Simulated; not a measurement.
## Ta$_{3}$O$_{8}$: single-point calculation (part 1 of 3)

Ta$_{3}$O$_{8}$ (defect cell, 55 atoms in the cell), computed with DFT PBE, scalar-relativistic, plane waves, PAW, spin-polarised.

The structure derives from an entry of the Crystallography Open Database.

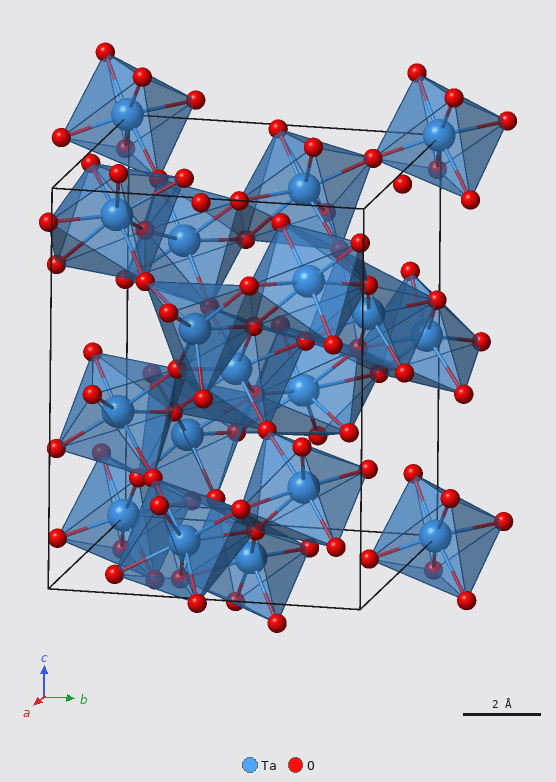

Fig. 1: The structure as given in the input (polyhedral view of the cell of the calculation, seen slightly off an axis; polyhedra are completed across the faces of the cell). An atom can appear more than once, as a periodic image.

**Input file**
```yaml
crystal:
  lattice:
    - [3.677, -3.897, 6.217]
    - [3.677, -3.897, -6.217]
    - [7.354, 7.794, 0.0]
  atoms:
    - { symbol: Ta, position: [0.8275775843, 0.3920677563, 0.1086333199] }
    - { symbol: Ta, position: [0.0815004942, 0.5865500687, 0.357181156] }
    - { symbol: Ta, position: [0.6378475177, 0.1295594436, 0.3829582487] }
    - { symbol: Ta, position: [0.8563940504, 0.4274645317, 0.6441087001] }
    - { symbol: Ta, position: [0.3681582695, 0.8643497574, 0.6157928728] }
    - { symbol: Ta, position: [0.6682621865, 0.1266432349, 0.8790946932] }
    - { symbol: Ta, position: [0.1393994593, 0.5972111649, 0.8707861073] }
    - { symbol: Ta, position: [0.0167708856, -0.0015876169, 0.0030335955] }
    - { symbol: Ta, position: [0.4659507824, 0.5177550646, 0.0062881084] }
    - { symbol: Ta, position: [0.7469001791, 0.7540207699, 0.2458488562] }
    - { symbol: Ta, position: [0.2350027608, 0.2539793077, 0.2573054395] }
    - { symbol: Ta, position: [0.502334718, 0.4729639122, 0.4827832086] }
    - { symbol: Ta, position: [0.0130597477, -0.0361801231, 0.5012110777] }
    - { symbol: Ta, position: [0.2525669192, 0.2420627937, 0.7442434631] }
    - { symbol: Ta, position: [0.7306268561, 0.7589068277, 0.7575307512] }
    - { symbol: O, position: [0.0790857888, 0.8025454925, -0.0530581339], spin: 0.5 }
    - { symbol: O, position: [0.6403520058, 0.3352638513, -0.0239784865] }
    - { symbol: O, position: [0.9243718053, 0.596017876, 0.2156594961] }
    - { symbol: O, position: [0.4504254484, 0.2618992361, 0.3539248901], spin: 0.5 }
    - { symbol: O, position: [0.6799937757, 0.3280674371, 0.5069413713] }
    - { symbol: O, position: [0.1728388504, 0.7842592843, 0.4892425104] }
    - { symbol: O, position: [0.448367563, 0.1640300943, 0.8020441466] }
    - { symbol: O, position: [0.9161238376, 0.6143298727, 0.7722311457] }
    - { symbol: O, position: [0.320290215, 0.6699435077, 0.0120466668], spin: 0.5 }
    - { symbol: O, position: [0.8591701612, 0.1781627487, 0.0195373255] }
    - { symbol: O, position: [0.0471991611, 0.3652012543, 0.2349881474] }
    - { symbol: O, position: [0.6209153362, 0.9291025437, 0.2769084112], spin: 0.5 }
    - { symbol: O, position: [0.8447123172, 0.0973473812, 0.4614619111] }
    - { symbol: O, position: [0.4405919778, 0.6803779838, 0.5508126309] }
    - { symbol: O, position: [0.5734779568, 0.9122583174, 0.7267414803] }
    - { symbol: O, position: [0.0774488382, 0.3963462851, 0.7233068139] }
    - { symbol: O, position: [0.2370886442, 0.7730873296, 0.2895558855], spin: 0.5 }
    - { symbol: O, position: [0.7261940523, 0.2656503783, 0.2398015754] }
    - { symbol: O, position: [-0.024260441, 0.4850689339, 0.494822706] }
    - { symbol: O, position: [0.4908947432, 0.0108897417, 0.497872128] }
    - { symbol: O, position: [0.7685909827, 0.2449758571, 0.7371650493] }
    - { symbol: O, position: [0.2523522164, 0.7414752614, 0.7475507745] }
    - { symbol: O, position: [0.5000180209, 0.000926369, -0.0296378581], spin: 0.5 }
    - { symbol: O, position: [-0.0036934669, 0.4769510839, -0.0120333954] }
    - { symbol: O, position: [0.1789353817, 0.0847454642, 0.1308301024] }
    - { symbol: O, position: [0.6680784401, 0.5820757831, 0.1143318976] }
    - { symbol: O, position: [0.9174371547, 0.7888912869, 0.3795946086] }
    - { symbol: O, position: [0.2800816719, 0.4817803766, 0.3778355171] }
    - { symbol: O, position: [0.6799297572, 0.5727106406, 0.6262580735] }
    - { symbol: O, position: [0.1993031207, 0.040926846, 0.6275283402] }
    - { symbol: O, position: [0.3155948715, 0.4331049576, 0.8651905346] }
    - { symbol: O, position: [0.8120486262, 0.9436624918, 0.8776529696] }
    - { symbol: O, position: [0.8668533426, 0.8887834409, 0.1254645055] }
    - { symbol: O, position: [0.3676608842, 0.3792006473, 0.1287086007] }
    - { symbol: O, position: [0.6160614771, 0.6024491858, 0.3564428759] }
    - { symbol: O, position: [0.1416506017, 0.1156200651, 0.3860064709] }
    - { symbol: O, position: [0.3649668534, 0.3534118721, 0.6057087305] }
    - { symbol: O, position: [0.8858087419, 0.8777647596, 0.6334783618] }
    - { symbol: O, position: [0.1168283451, 0.1252000971, 0.8668625266] }
    - { symbol: O, position: [0.6078719673, 0.6385536606, 0.8751403408] }
magnetization:
  spin_polarized: true
basis:
  ecutwfc: 420
  fft_grid_basis: typed
kpoints:
  mp_grid: { grid: [2, 2, 1] }
hamiltonian:
  xc: pbe
  pseudopotentials: { kind: paw }
scf:
  occupations: { method: gaussian, width: 0.05 }
output:
  forces: true
  stress: false
  eigenvalues: true
  bader: true
  write_density: true
  volumetric_format: npy
  populations: true
```

Launched with:
```bash
dft run input.yaml --threads 8 --pin off --max-ram 16384MiB --backend cpu --events-out ev --progress --plain --runs-dir out
```

**What the program printed**
```
Engine: dft, x86_64-unknown-linux-gnu
Pseudopotentials: kind: paw
Pseudopotential: Ta, paw, valence charge 13, recommended cutoff 420 eV (normal), Ta.paw
Pseudopotential: O, paw, valence charge 6, recommended cutoff 420 eV (normal), O.paw
Functional definition: PBE
  parameter kappa = 0.804
  parameter beta = 0.06672455060314922
  exchange = pbe_x(kappa = kappa, mu = beta*pi^2/3)
  correlation = pbe_c(beta = beta)
Crystal: 55 atoms, lattice volume = 712.681 Å³
Basis set: ecut = 420 eV, 13935 PW (Γ), exchange–correlation on 120×120×144 points (8 copies of the dense FFT grid, shifted against one another)
Bands: 274, of which v1, the nominal top of the filled ones, is band 218 counted from 1 (217 counted from 0)
Symmetry: 1 space group operations
Space group: P1 (ITA 1), of the structure as read, at distance tolerance 8.9e-5 Å
Magnetic group: BNS 1.1 (UNI 1), of the structure as read, at distance tolerance 8.9e-5 Å
k-points: 4
Non-local potential: Ta, projectors of the file, l = 0: 3, l = 1: 2, l = 2: 2, l = 3: 1
Non-local potential: O, projectors of the file, l = 0: 2, l = 1: 2, l = 2: 1
PAW form: soft (Blöchl's): semilocal exchange-correlation on the pseudo side does not see the compensation charge
PAW one-centre angular grid: Ta, 590 points (default); XC on 64 Gauss nodes
PAW one-centre angular grid: O, 110 points (default); XC on 64 Gauss nodes
Initial density: superposition of atomic densities (chi_scale 0.1, normalization cell, long waves kept (reshape's long-wave potential 0.30 eV rms))
Starting moments: Σ|m| = 3 μB on 6 of 55 sites
Initial wavefunctions: pseudopotential atomic-orbital guess
Functional: x = pbe(κ = 0.804, μ = 0.2195149727645171), c = pbe(β = 0.06672455060314922)
SCF iter   1: F=—  HF=-171727.747131 eV  |F-HF|=—  |Δ(HF+E_count)|=         —  Δρ=5.43e-2 (↑4.03e-2 ↓5.43e-2)  dr2=6.28e1  dr2_m=3.21e0  M=5.000 μB ∫|m|=5.254 μB  β_m=0.30  ethr=3.10e-3  ⟨swp⟩=5.6  Hψ=7980  notcnv=0  defer=308
Mixer restart at iter 1: flushing history
preconditioner: auto → Kerker (q_TF=auto, 2.513 Å⁻¹)  [metal: Δε(μ)=0.008 eV  Ē_g=11.629 eV  σ=0.050 eV  W_gap=0.09  n_scr=192 (ndim 8)  ℏωp=24.7 eV  f_vac=0.042  D(μ)=15.71/eV (n_scr^D=102)]
spin=Collinear: Kerker preconditioning applied to the charge; magnetization (m = ρ↑ − ρ↓) channel mixes plain (no charge-response kernel on spin).
SCF iter   2: F=—  HF=-171721.405224 eV  |F-HF|=—  |Δ(HF+E_count)|=    6.34e0  Δρ=3.54e-2 (↑2.52e-2 ↓3.54e-2)  dr2=2.66e1  dr2_m=1.89e0  M=5.000 μB ∫|m|=5.320 μB  β_m=0.49  ethr=3.10e-3  ⟨swp⟩=2.5  Hψ=3552  notcnv=0  defer=394
preconditioner: auto → Resta (q_TF=auto, 2.513 Å⁻¹)  ε∞=5.7  [insulator: Δε(μ)=0.052 eV  Ē_g=11.379 eV  σ=0.050 eV  W_gap=0.53  n_scr=192 (ndim 8)  ℏωp=24.7 eV  f_vac=0.041  D(μ)=10.21/eV (n_scr^D=44)  ε∞_Penn≈5.7]
spin=Collinear: Resta preconditioning applied to the charge; magnetization (m = ρ↑ − ρ↓) channel mixes plain (no charge-response kernel on spin).
SCF iter   3: F=—  HF=-171720.666619 eV  |F-HF|=—  |Δ(HF+E_count)|=   7.39e-1  Δρ=1.42e-2 (↑1.16e-2 ↓1.42e-2)  dr2=4.19e0  dr2_m=2.33e-1  M=4.365 μB ∫|m|=4.868 μB  β_m=0.62  ethr=3.10e-3  ⟨swp⟩=2.1  Hψ=3498  notcnv=0  defer=393
SCF iter   4: F=—  HF=-171722.584660 eV  |F-HF|=—  |Δ(HF+E_count)|=    1.92e0  Δρ=1.30e-2 (↑8.01e-3 ↓1.30e-2)  dr2=2.84e0  dr2_m=2.02e-1  M=4.023 μB ∫|m|=4.611 μB  β_m=0.66  ethr=9.63e-4  ⟨swp⟩=2.8  Hψ=3679  notcnv=0  defer=386
SCF iter   5: F=—  HF=-171723.087954 eV  |F-HF|=—  |Δ(HF+E_count)|=   5.03e-1  Δρ=1.28e-2 (↑7.71e-3 ↓1.28e-2)  dr2=3.44e0  dr2_m=1.61e-1  M=3.664 μB ∫|m|=4.277 μB  β_m=0.60  ethr=6.54e-4  ⟨swp⟩=2.0  Hψ=3486  notcnv=0  defer=386
SCF iter   6: F=—  HF=-171722.881984 eV  |F-HF|=—  |Δ(HF+E_count)|=   2.06e-1  Δρ=6.21e-3 (↑3.81e-3 ↓6.21e-3)  dr2=8.55e-1  dr2_m=2.91e-2  M=3.863 μB ∫|m|=4.435 μB  β_m=0.58  ethr=6.54e-4  ⟨swp⟩=2.4  Hψ=2745  notcnv=0  defer=375
SCF iter   7: F=—  HF=-171722.865472 eV  |F-HF|=—  |Δ(HF+E_count)|=   1.65e-2  Δρ=4.00e-3 (↑3.21e-3 ↓4.00e-3)  dr2=4.56e-1  dr2_m=1.41e-2  M=4.186 μB ∫|m|=4.736 μB  β_m=0.52  ethr=1.97e-4  ⟨swp⟩=2.0  Hψ=3285  notcnv=0  defer=375
SCF iter   8: F=—  HF=-171722.844082 eV  |F-HF|=—  |Δ(HF+E_count)|=   2.14e-2  Δρ=1.88e-3 (↑1.52e-3 ↓1.88e-3)  dr2=7.52e-2  dr2_m=5.26e-3  M=4.208 μB ∫|m|=4.794 μB  β_m=0.57  ethr=1.05e-4  ⟨swp⟩=1.2  Hψ=2221  notcnv=0  defer=375
SCF iter   9: F=—  HF=-171722.847671 eV  |F-HF|=—  |Δ(HF+E_count)|=         —  Δρ=1.06e-3 (↑9.09e-4 ↓1.06e-3)  dr2=1.49e-2  dr2_m=3.36e-3  M=4.311 μB ∫|m|=4.938 μB  β_m=0.57  ethr=1.73e-5  ⟨swp⟩=2.0  Hψ=3141  notcnv=0  defer=375
SCF iter  10: F=—  HF=-171722.853882 eV  |F-HF|=—  |Δ(HF+E_count)|=   6.21e-3  Δρ=5.37e-4 (↑4.78e-4 ↓5.37e-4)  dr2=4.39e-3  dr2_m=9.40e-4  M=4.339 μB ∫|m|=4.993 μB  β_m=0.75  ethr=3.42e-6  ⟨swp⟩=2.0  Hψ=3107  notcnv=0  defer=375
SCF iter  11: F=—  HF=-171722.857265 eV  |F-HF|=—  |Δ(HF+E_count)|=   3.38e-3  Δρ=5.35e-4 (↑3.72e-4 ↓5.35e-4)  dr2=5.24e-3  dr2_m=4.03e-4  M=4.377 μB ∫|m|=5.054 μB  β_m=0.64  ethr=1.01e-6  ⟨swp⟩=2.0  Hψ=3383  notcnv=0  defer=375
SCF iter  12: F=—  HF=-171722.857106 eV  |F-HF|=—  |Δ(HF+E_count)|=   1.59e-4  Δρ=1.72e-4 (↑1.17e-4 ↓1.72e-4)  dr2=4.42e-4  dr2_m=6.57e-5  M=4.377 μB ∫|m|=5.065 μB  β_m=0.80  ethr=1.01e-6  ⟨swp⟩=2.0  Hψ=3266  notcnv=0  defer=375
SCF iter  13: F=—  HF=-171722.857325 eV  |F-HF|=—  |Δ(HF+E_count)|=   2.19e-4  Δρ=9.22e-5 (↑7.00e-5 ↓9.22e-5)  dr2=1.51e-4  dr2_m=1.25e-5  M=4.383 μB ∫|m|=5.078 μB  β_m=0.87  ethr=1.02e-7  ⟨swp⟩=2.0  Hψ=3333  notcnv=0  defer=375
SCF iter  14: F=—  HF=-171722.857364 eV  |F-HF|=—  |Δ(HF+E_count)|=   3.87e-5  Δρ=7.86e-5 (↑7.44e-5 ↓7.86e-5)  dr2=1.55e-4  dr2_m=4.63e-6  M=4.386 μB ∫|m|=5.082 μB  β_m=0.74  ethr=3.47e-8  ⟨swp⟩=2.0  Hψ=3447  notcnv=0  defer=375
SCF iter  15: F=—  HF=-171722.857347 eV  |F-HF|=—  |Δ(HF+E_count)|=   1.67e-5  Δρ=3.35e-5 (↑2.20e-5 ↓3.35e-5)  dr2=2.36e-5  dr2_m=8.83e-7  M=4.384 μB ∫|m|=5.081 μB  β_m=0.70  ethr=3.47e-8  ⟨swp⟩=2.0  Hψ=3333  notcnv=0  defer=375
SCF iter  16: F=—  HF=-171722.857262 eV  |F-HF|=—  |Δ(HF+E_count)|=   8.48e-5  Δρ=1.98e-5 (↑1.57e-5 ↓1.98e-5)  dr2=7.45e-6  dr2_m=4.77e-7  M=4.386 μB ∫|m|=5.083 μB  β_m=0.65  ethr=5.43e-9  ⟨swp⟩=2.0  Hψ=3342  notcnv=0  defer=375
SCF iter  17: F=—  HF=-171722.857262 eV  |F-HF|=—  |Δ(HF+E_count)|=   8.61e-8  Δρ=1.06e-5 (↑5.22e-6 ↓1.06e-5)  dr2=1.20e-6  dr2_m=2.04e-7  M=4.386 μB ∫|m|=5.083 μB  β_m=0.72  ethr=1.71e-9  ⟨swp⟩=2.0  Hψ=3318  notcnv=0  defer=375
SCF iter  18: F=—  HF=-171722.857263 eV  |F-HF|=—  |Δ(HF+E_count)|=   3.44e-7  Δρ=5.23e-6 (↑5.05e-6 ↓5.23e-6)  dr2=5.45e-7  dr2_m=5.00e-8  M=4.386 μB ∫|m|=5.083 μB  β_m=0.73  ethr=2.75e-10  ⟨swp⟩=2.0  Hψ=3358  notcnv=0  defer=375
SCF iter  19: F=—  HF=-171722.857263 eV  |F-HF|=—  |Δ(HF+E_count)|=   7.57e-8  Δρ=3.21e-6 (↑2.06e-6 ↓3.21e-6)  dr2=1.55e-7  dr2_m=1.65e-8  M=4.385 μB ∫|m|=5.083 μB  β_m=0.74  ethr=1.25e-10  ⟨swp⟩=2.0  Hψ=3341  notcnv=0  defer=375
SCF iter  20: F=—  HF=-171722.857263 eV  |F-HF|=—  |Δ(HF+E_count)|=   2.95e-8  Δρ=2.78e-6 (↑1.66e-6 ↓2.78e-6)  dr2=1.26e-7  dr2_m=9.79e-9  M=4.386 μB ∫|m|=5.083 μB  β_m=0.70  ethr=3.55e-11  ⟨swp⟩=2.0  Hψ=3451  notcnv=0  defer=375
SCF iter  21: F=-171722.857263 eV  HF=-171722.857263 eV  |F-HF|=4.55e-8  |Δ(HF+E_count)|=   1.89e-9  Δρ=2.09e-6 (↑8.11e-7 ↓2.09e-6)  dr2=6.25e-8  dr2_m=5.26e-9  M=4.386 μB ∫|m|=5.083 μB  ethr=2.30e-11  ⟨swp⟩=10.6  Hψ=9896  notcnv=0
SCF 1 converged in 21 iterations: F = -171722.857263 eV  dr2 = 6.25e-8
  greatest PAW one-centre occupation: 0.999 electrons in one spin orbital (limit 2), on the Ta atom at site 3 (counted from 0), in its partial waves of l = 0
```

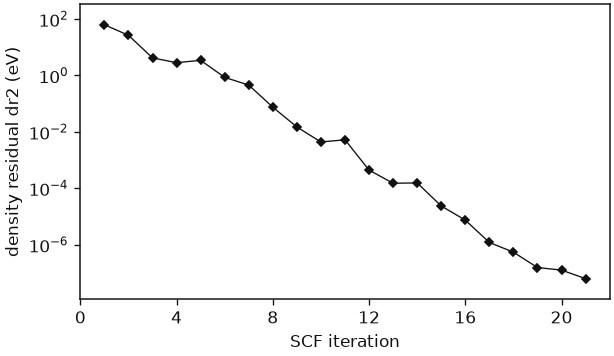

Fig. 2: Convergence of the self-consistent field: density residual dr2 against the SCF iteration. The residual falls almost steadily, with no more than small rises.

```
SCF converged after 21 iterations
Magnetization: 4.3855 μB (219.6928 up, 215.3072 down)
Absolute magnetization: 5.0838 μB (∫|ρ↑−ρ↓|, with the PAW one-centre terms)
Spin contamination: 0.0498 ħ² per cell (⟨S²⟩ above its minimum at these occupations)
```

Run time: the run behind this (55 atoms in its input) needed 83 s (wall time) on 8 threads of Intel Xeon 6975P-C (Granite Rapids), with a peak memory of 5.6 GiB. The host was shared with other jobs. The program was a development build.
